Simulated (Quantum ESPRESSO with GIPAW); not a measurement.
# 19F lines in one cell of Ca5Cd3F16: counting Cd neighbours

One ordered cell of 24 atoms, built on the structure of CaF2, with part of the sites taken by another element. Each F has 4 neighbours, n of them Cd and the rest Ca. The table gives each site's shielding less the mean over all F atoms of the cell; the macroscopic shape term cancels in that difference. The pure end compounds are not shown. GIPAW with PBEsol and plane-wave PAW files from pslibrary 1.0.0 recipes (Ca spn, F n, Cd n), cutoffs 55 and 638 Ry, a 2×2×2 mesh in every shielding run (Quantum ESPRESSO with GIPAW, a patched development version), without spin-orbit coupling. Atoms and cell are relaxed in pw.x beforehand, with a lower density cutoff. The cell was built from an entry of the Crystallography Open Database, taken as a prototype, and need not be a stable phase.

The cell as used in the shielding run:

```xyz
24
Lattice="0.0000 5.4001 5.4001 5.4001 0.0000 5.4001 5.4033 5.4033 -0.0032" Properties=species:S:1:pos:R:3 pbc="T T T"
Ca    2.7016    2.7016   -0.0016
Ca    2.7000    0.0000    2.7000
Ca    5.4017    2.7016    2.6984
Ca    2.7016    5.4017    2.6984
Ca    5.4017    5.4017    5.3985
F     4.0500    4.0514    4.0488
F     6.7534    6.7535    4.0467
F     6.7514    4.0514    6.7502
F     9.4531    6.7530    6.7472
F     4.0503    6.7504    6.7498
F     6.7534    9.4534    6.7467
F     6.7514    6.7500    9.4488
F     9.4535    9.4534    9.4468
F     1.3498    1.3499    1.3501
F     4.0519    4.0533    1.3481
F     4.0499    1.3499    4.0503
F     6.7530    4.0530    4.0472
F     1.3503    4.0503    4.0498
F     4.0519    6.7520    4.0468
F     4.0499    4.0498    6.7502
F     6.7534    6.7520    6.7482
Cd    0.0000    0.0000    0.0000
Cd    0.0000    2.7000    2.7000
Cd    2.7000    2.7000    5.4001
```

```csv
atom,like atoms,mean bond (Å),n,"σ_iso − mean, F (ppm)"
10,2,2.339,0,-30.9
6,6,2.339,1,-12.6
7,6,2.339,2,?
9,2,2.339,3,36.6
```

**Task.** Fit σ_iso − mean, F against x, the number n of Cd neighbours; judge whether a straight line is enough, and predict the withheld row (x = 2).

1. The 3 known rows give Σx = 4, Σy = -6.9, Σx² = 10 and Σxy = 97.2.

2. Slope b = (nΣxy − ΣxΣy)/(nΣx² − (Σx)²) = 22.800 and intercept a = (Σy − bΣx)/n = -32.7000 ppm.

3. Residuals y − a − bx, in the order of the table: +1.8, -2.7, +0.9 ppm; r.m.s. 1.9 ppm, R² = 0.995. The line accounts for 100 % of the variance, with no residual over a tenth of the range, so it is enough for an estimate.

4. At x = 2, inside the fitted range, the line gives 12.9 ppm.

5. The run gives 10.7 ppm. The line misses by +2.2 ppm; that is within twice the r.m.s. of the fit.

On the line each Cd in place of Ca raises the shielding by 23 ppm within this cell. As a check without any fit, the differences weighted by the numbers of like atoms sum to zero, which fixes the withheld value up to rounding. Semilocal functionals tend to put the empty d states of Ca too low, which overstates the deshielding of F next to it.

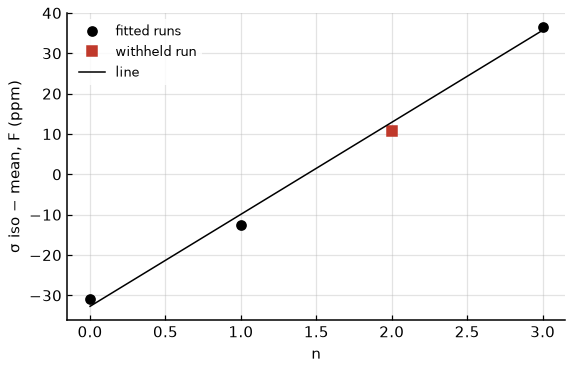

σ_iso − mean, F against n.

Wall times in the study that this comes from, which may hold more runs than are used here (PBEsol, Ca5Cd3F16, 24 atoms, k-mesh 2×2×2, cutoff 55 Ry), all on 4 MPI ranks of Arm Neoverse V1, shared host:

| program | run | wall time |
| --- | --- | --- |
| Quantum ESPRESSO's pw.x | cell relaxation | 11 min |
| Quantum ESPRESSO's pw.x | SCF | 3.3 min |
| Quantum ESPRESSO's gipaw.x | NMR shieldings | 38 min |

Each time is that of one step. Some steps read the files of earlier runs, which need not all be listed here.

[Logs are printed without paths, hosts, clocks, repeated set-up lines and the standing remarks that a program may print on its own settings, such as how far it seeks lower states.]

[Hosts, paths, dates, database ids (printed as entryN), source tags and the programs' standing remarks are cut or masked in the printed files.]

[This study's Quantum ESPRESSO runs used a patched development version (8.0dev).]
